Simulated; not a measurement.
# AlN (P6_3mc): N_i (6-fold void), q = −1, part 2 of 2

Aim: the structure, spin and electronic states of N_i (6-fold void) in AlN (P6_3mc) with charge −1. The model is a cell of 72 host atoms with 1 N put in.

Plane-wave PAW DFT, r2SCAN and PBEsol; relaxation and single points of a defect supercell at fixed charge in a uniform background.

So far. Step 2 (Relaxation, r2SCAN): Among the atoms that came to bonding distance: N71–N73 1.50 Å (from 1.82).

## Step 3: Levels and charges at this geometry

Level of this step: plane-wave PAW DFT, r2SCAN; single point of a charged defect supercell on the structure relaxed with r2SCAN; PAW set soft_1.

The relaxed structure is kept and the sampling changed to a 2×2×2 shifted mesh. This run also reports how far each state near the gap is spread.

The sampling is now a 2×2×2 shifted mesh.

qm1.point/input.yaml

```yaml
crystal:
  checkpoint: "../qm1.relax.run"
  host: checkpoint
total_charge: -1
basis:
  ecutwfc: 500
  xc_grid: 2
hamiltonian:
  xc: r2scan
  pseudopotentials: { kind: paw, paw: { folder: soft_1 } }
kpoints:
  mp_grid: { grid: [2, 2, 2], shift: [0.5, 0.5, 0.5] }
scf:
  occupations: { method: fermi_dirac, width: 0.01 }
  max_iter: 80
output:
  forces: true
  eigenvalues: true
  charged_corrections:
    epsilon: [4.49, 4.49, 4.72]
    static_epsilon: [8.15, 8.15, 9.65]
    defect_position: [0.768304, 0.717485, 0.095]
  eigenstates: { localisation: true }
  populations: true
  band_densities: [{ bands: [v1, v1] }, { bands: [c1, c1] }]
  write_density: true
  write_potential: true
  volumetric_format: npy
checkpoint:
  read: "../qm1.relax.run"
  write: "../qm1.point.run"
  compress: false
  write_wavefunctions: false
  write_every: 100000
```

Launch:

```
$ dft run input.yaml --threads 4 --pin off --max-ram 15073MiB --backend cpu --events-out ev --progress --plain --runs-dir out
```

Numbers of over 12 decimals in the logs are rounded to 6 here.

Output:

```text
[...]
crystal.checkpoint: the structure is that of <dir>, a `relax` run, at its step 11: its result, under r2scan at a charge of -1 e; 73 atoms read, 0 with a starting moment; crystal.structure_sha256 for this input is
[...]
Crystal: 73 atoms, lattice volume = 748.907 Å³
Basis set: ecut = 500 eV, 18913 PW (Γ), exchange–correlation on 144×144×150 points (8 copies of the dense FFT grid, shifted against one another)
Bands: 220, of which v1, the nominal top of the filled ones, is band 147 counted from 1 (146 counted from 0)
Symmetry: 1 space group operations
[...]
k-points: 4 of 8 (time reversal used)
[...]
SCF iter   6: F=-33796.473658 eV  HF=-33796.473658 eV  |F-HF|=1.17e-8  |Δ(HF+E_count)|=   1.92e-7  Δρ=2.49e-6  dr2=3.30e-8  dr2_τ=4.36e-9  ethr=3.40e-11  ⟨swp⟩=11.5  Hψ=6002  notcnv=0
SCF 1 converged in 6 iterations: F = -33796.473658 eV  dr2 = 3.30e-8
[...]
SCF converged after 6 iterations
Free energy (F): -33796.473658 eV
[...]
Internal energy: -33796.473658 eV  (E = F + TS)
E sigma→0 (E₀):  -33796.473658 eV
Fermi energy:    10.466771 eV
[...]
--- Forces (eV/Å), atoms counted from 1 ---
  atom   1  Al     0.02988721    -0.01564623    -0.01830022
  atom   2  Al    -0.02484888     0.01710817    -0.01935991
  [... 33 atoms left out ...]
  atom  36  N     -0.03450195     0.01552797     0.01384595
  [... 1 atom left out ...]
  atom  38  Al    -0.02624585     0.01646213    -0.02128401
  atom  39  N      0.03220792    -0.00920443     0.01334536
  [... 20 atoms left out ...]
  atom  60  N     -0.04623527     0.03034656     0.00122264
  [... 1 atom left out ...]
  atom  62  Al    -0.01821302     0.00652335    -0.01852500
  [... 2 atoms left out ...]
  atom  65  Al     0.02689116    -0.01619026    -0.00245530
  [... 2 atoms left out ...]
  atom  68  N     -0.06789436     0.03237123     0.04567586
  [... 1 atom left out ...]
  atom  70  Al    -0.02761460     0.01977132    -0.02943094
  atom  71  N      0.02812052    -0.01460787     0.03519471
  [... 1 atom left out ...]
  atom  73  N      0.04914666    -0.02276022     0.01942009
  max |Σ_I F_I| component: 6.60e-2 eV/Å
[...]
F Makov-Payne    = n/a  (the rows are of the electrons' constant alone; dft place-levels tells what screens the charge)
[...]
--- Band table (eV) ---
[...]
[... further k-points left out ...]
--- Löwdin populations: 73 sites ---
  site symbol       q [e]
     0     Al      1.8713
     1     Al      1.8693
  [... 33 atoms left out ...]
    35      N      6.0699
  [... 1 atom left out ...]
    37     Al      1.8638
    38      N      6.0660
  [... 20 atoms left out ...]
    59      N      6.0850
  [... 1 atom left out ...]
    61     Al      1.8250
  [... 2 atoms left out ...]
    64     Al      1.8682
  [... 2 atoms left out ...]
    67      N      6.0808
  [... 1 atom left out ...]
    69     Al      1.8583
    70      N      5.8001
  [... 1 atom left out ...]
    72      N      5.7932
  spilling = 0.008649 (of n_electrons = 294.000000)
--- Band densities, each state counted as filled ---
  window                                       electrons  max residual (eV)  cut levels
  bands: [v1, v1]                               2.000000             1.2e-9           0
  bands: [c1, c1]                               2.000000             6.4e-5           0
```

The job ended after 83 s (4 threads of Arm Neoverse V1, shared host; peak memory 4 GiB).

The column dr2 measures how far the density is from self-consistency, as an energy; F and HF (Harris–Foulkes) agree once it is small.

Under r2SCAN at a 2×2×2 shifted mesh the largest force component on this structure is 0.07 eV/Å.

States next to the filling edge at the first k-point, on the run's own zero (eigenstates.tsv). The participation number counts the atoms that a state is spread over, of 73; bands count from 0.

| spin | band | energy (eV) | occupation | participation | largest share on | share |
| --- | --- | --- | --- | --- | --- | --- |
| both | 141 | 6.627 | 2.00 | 34.3 | N68 | 0.09 |
| both | 142 | 6.690 | 2.00 | 37.7 | N60 | 0.05 |
| both | 143 | 6.773 | 2.00 | 20.6 | N68 | 0.13 |
| both | 144 | 6.884 | 2.00 | 22.6 | N67 | 0.11 |
| both | 145 | 8.325 | 2.00 | 5.1 | N71 | 0.33 |
| both | 146 | 8.416 | 2.00 | 4.7 | N73 | 0.33 |
| both | 147 | 12.871 | 0.00 | 45.4 | Al70 | 0.07 |
| both | 148 | 13.011 | 0.00 | 66.0 | Al5 | 0.02 |
| both | 149 | 13.047 | 0.00 | 66.5 | N72 | 0.02 |
| both | 150 | 13.194 | 0.00 | 65.7 | Al9 | 0.03 |
| both | 151 | 13.296 | 0.00 | 62.3 | Al34 | 0.03 |

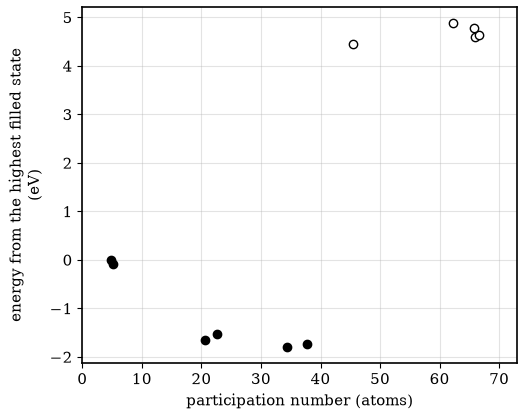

States next to the filling edge at the first k-point: energy against spread. Filled marks are occupied, open marks empty.

Under r2SCAN at the first k-point of a 2×2×2 shifted mesh, the highest filled state is spread over 5 of 73 atoms, and the lowest empty one, 4.46 eV above it, is spread over 45 of 73 atoms.

Valence electrons by atom (Löwdin), nearest atoms first, with the excess over far atoms of the same element, which can also hold differences between inequivalent host sites (the log counts sites from 0):

| atom | distance from the centre (Å) | electrons | excess |
| --- | --- | --- | --- |
| N73 | 1.09 | 5.793 | -0.283 |
| Al65 | 1.63 | 1.868 | -0.001 |
| Al62 | 1.80 | 1.825 | -0.044 |
| N60 | 1.93 | 6.085 | 0.009 |
| Al70 | 1.95 | 1.858 | -0.011 |
| N68 | 2.03 | 6.081 | 0.004 |
| N71 | 2.33 | 5.800 | -0.276 |
| Al38 | 2.76 | 1.864 | -0.006 |

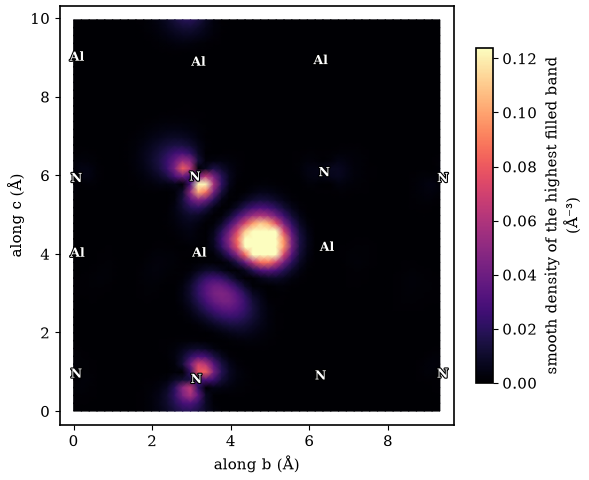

Smooth density of the highest filled band in the bc plane at fractional x = 0.768, through the centre, with atoms of Al and N within 0.45 Å of it.

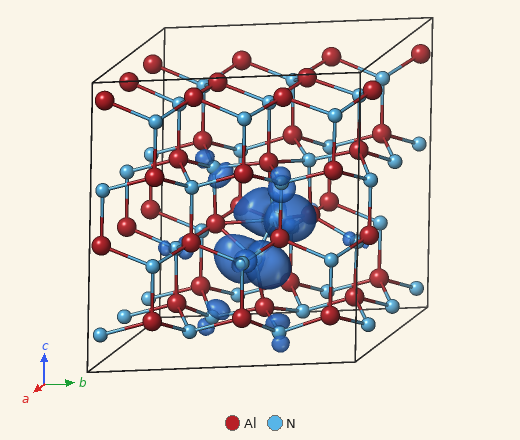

Surface of smooth density of the highest filled band = 0.028 Å⁻³, which holds about 70 % of the integral of its size.

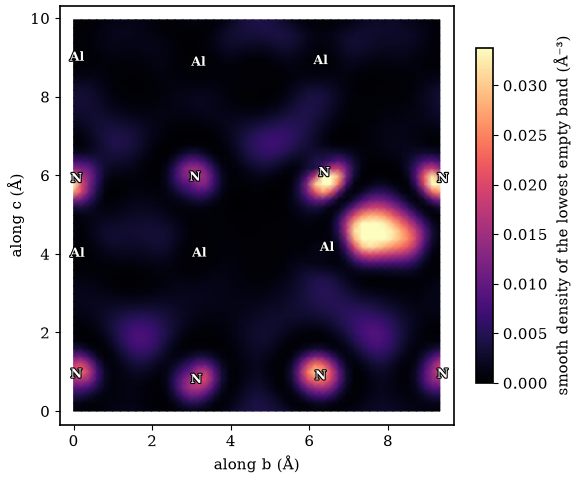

Smooth density of the lowest empty band in the bc plane at fractional x = 0.768, through the centre, with atoms of Al and N within 0.45 Å of it.

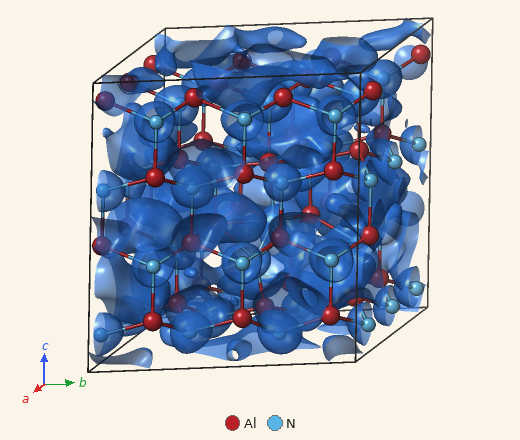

Surface of smooth density of the lowest empty band = 0.0025 Å⁻³, which holds about 70 % of the integral of its size.

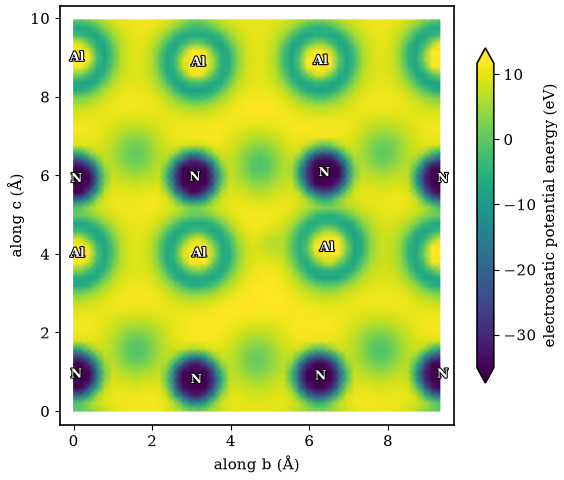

Electrostatic potential energy in the bc plane at fractional x = 0.768, through the centre, with atoms of Al and N within 0.45 Å of it. With pseudopotentials it is smooth inside the atoms' cores, unlike the true potential.

## Step 4: Levels and charges at this geometry, PBEsol

PBEsol on the same structure is run to see how far the result rests on the functional, though not on the errors that semilocal functionals share; the sampling changes too, to one point at (¼, ¼, ¼), so differences hold both changes. This run also reports how far each state near the gap is spread.

The sampling is now one point at (¼, ¼, ¼).

qm1.pbesol/input.yaml

```yaml
crystal:
  checkpoint: "../qm1.relax.run"
  host: checkpoint
total_charge: -1
basis:
  ecutwfc: 420
  xc_grid: 2
hamiltonian:
  xc: pbesol
  pseudopotentials: { kind: paw, paw: { folder: soft_1 }, xc_functional: pbe }
kpoints:
  mp_grid: { grid: [1, 1, 1], shift: [0.25, 0.25, 0.25] }
scf:
  occupations: { method: fermi_dirac, width: 0.01 }
  max_iter: 80
output:
  forces: true
  eigenvalues: true
  charged_corrections:
    epsilon: [4.49, 4.49, 4.72]
    static_epsilon: [8.15, 8.15, 9.65]
    defect_position: [0.768304, 0.717485, 0.095]
  eigenstates: { localisation: true }
  populations: true
  band_densities: [{ bands: [v1, v1] }, { bands: [c1, c1] }]
  write_density: true
  write_potential: true
  volumetric_format: npy
checkpoint:
  write: "../qm1.pbesol.run"
  compress: false
  write_wavefunctions: false
  write_every: 100000
```

Output:

```text
[...]
Crystal: 73 atoms, lattice volume = 748.907 Å³
Basis set: ecut = 420 eV, 14685 PW (Γ), exchange–correlation on 128×128×144 points (8 copies of the dense FFT grid, shifted against one another)
Bands: 220, of which v1, the nominal top of the filled ones, is band 147 counted from 1 (146 counted from 0)
Symmetry: 1 space group operations
[...]
k-points: 1
[...]
SCF iter   1: F=—  HF=-33027.902761 eV  |F-HF|=—  |Δ(HF+E_count)|=         —  Δρ=1.29e-1  dr2=1.51e2  ethr=3.10e-3  ⟨swp⟩=6.0  Hψ=846  notcnv=0  defer=49
[...]
SCF iter   8: F=-32980.693796 eV  HF=-32980.693796 eV  |F-HF|=4.12e-8  |Δ(HF+E_count)|=   2.56e-7  Δρ=3.53e-6  dr2=8.60e-8  ethr=3.40e-11  ⟨swp⟩=18.0  Hψ=2113  notcnv=0
SCF 1 converged in 8 iterations: F = -32980.693796 eV  dr2 = 8.60e-8
[...]
SCF converged after 8 iterations
Free energy (F): -32980.693796 eV
[...]
[... 1 atom left out ...]
  atom  73  N      0.14288148    -0.08437383    -0.18778412
  max |Σ_I F_I| component: 1.04e-4 eV/Å
[...]
--- Band table (eV) ---
[...]
--- Löwdin populations: 73 sites ---
  site symbol       q [e]
     0     Al      1.9499
     1     Al      1.9486
  [... 33 atoms left out ...]
    35      N      5.9962
  [... 1 atom left out ...]
    37     Al      1.9439
    38      N      5.9918
  [... 20 atoms left out ...]
    59      N      6.0115
  [... 1 atom left out ...]
    61     Al      1.9061
  [... 2 atoms left out ...]
    64     Al      1.9509
  [... 2 atoms left out ...]
    67      N      6.0067
  [... 1 atom left out ...]
    69     Al      1.9381
    70      N      5.7433
  [... 1 atom left out ...]
    72      N      5.7385
  spilling = 0.008025 (of n_electrons = 294.000000)
--- Band densities, each state counted as filled ---
  window                                       electrons  max residual (eV)  cut levels
  bands: [v1, v1]                               2.000000            4.9e-10           0
  bands: [c1, c1]                               2.000000             1.4e-4           0
[key lines of the parts left out:]
Fermi energy:    10.355096 eV
```

The job ended after 15 s (4 threads; peak memory 1.2 GiB; 55 s of CPU time).

Under PBEsol at one point at (¼, ¼, ¼) the largest force component on this structure is 0.19 eV/Å, so it isn't at rest in these settings.

Under PBEsol at one point at (¼, ¼, ¼), the highest filled state is spread over 5 of 73 atoms, and the lowest empty one, 3.80 eV above it, is spread over 49 of 73 atoms.

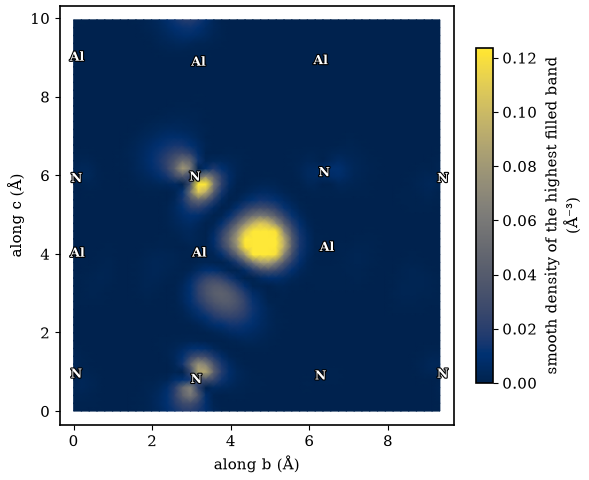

Smooth density of the highest filled band in the bc plane at fractional x = 0.768, through the centre, with atoms of Al and N within 0.45 Å of it.

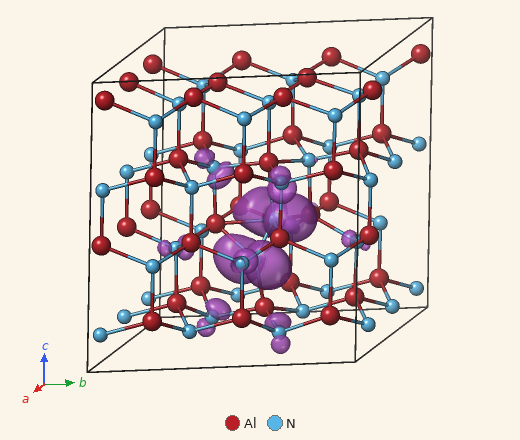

Surface of smooth density of the highest filled band = 0.025 Å⁻³, which holds about 70 % of the integral of its size.

## Step 5: Results

```yaml
charge: −1
total_moment: none, the run has no spin polarisation
energy_gained_in_the_first_finished_relaxation_of_this_state_as_set_up: 9.17 eV, from the start as set up
largest_displacement_from_the_places_given_at_the_start_r2scan: 1.09 Å
neighbours_of_n73_r2scan: N 1.50, Al 1.75, Al 1.98, Al 1.98, Al 2.03, N 2.44 Å
correction_by_place_levels_image_charge_and_alignment_r2scan: 0.12 eV
highest_filled_state_at_the_first_k_point_r2scan_2x2x2_shifted_mesh: spread over 5 of 73 atoms
lowest_empty_state_at_the_first_k_point_r2scan_2x2x2_shifted_mesh: 4.46 eV above it, spread over 45 of 73 atoms
highest_filled_state_at_the_first_k_point_pbesol_one_point_at: spread over 5 of 73 atoms
lowest_empty_state_at_the_first_k_point_pbesol_one_point_at: 3.80 eV above it, spread over 49 of 73 atoms
```

What this shows: At charge −1 the cell relaxes by 9.17 eV from its start (a figure that depends in part on that start) in its first finished relaxation; after the last one (r2SCAN) atoms stand up to 1.09 Å from the places given at the start; at the first k-point (r2SCAN, 2×2×2 shifted mesh) the highest filled state is spread over 5 of 73 atoms and the lowest empty one lies 4.46 eV above it. place-levels (r2SCAN) holds charge −1 at 0 μB (lowest) and 2 μB (2.85 eV over the lowest), and puts (0/−1) at 2.13 eV and (−1/−2) at 5.79 eV (no change of the lowest state) above the valence top, with a gap of 4.88 eV. The energy fell by 9.166 eV from the randomly displaced start; against the sites as typed, N73 ends farthest off, by 1.09 Å, once the mean shift is taken out. N73 ends 1.09 Å from where it was put, so the defect's name tells the start alone. Against a neutral run at the same places, place-levels reads the difference in charge as narrow (1.05 Å where it is widest against the cell, wide from 1.72 Å); the carrier so read can be that of either run. Keep in mind (r2SCAN results): r2SCAN makes the gap too small and tends to spread out bound carriers.

[Logs are printed without paths, hosts, clocks, repeated set-up lines and the standing remarks that a program may print on its own settings, such as how far it seeks lower states.]

[Hosts, paths, dates, database ids (printed as entryN), source tags and the programs' standing remarks are cut or masked in the printed files.]

[A defect's name tells the site on which it was built; relaxed atoms can leave that site.]

[For some hosts the program warned that the k-mesh of the response run may be too coarse for force constants and the static dielectric constant; such warnings are not shown here.]
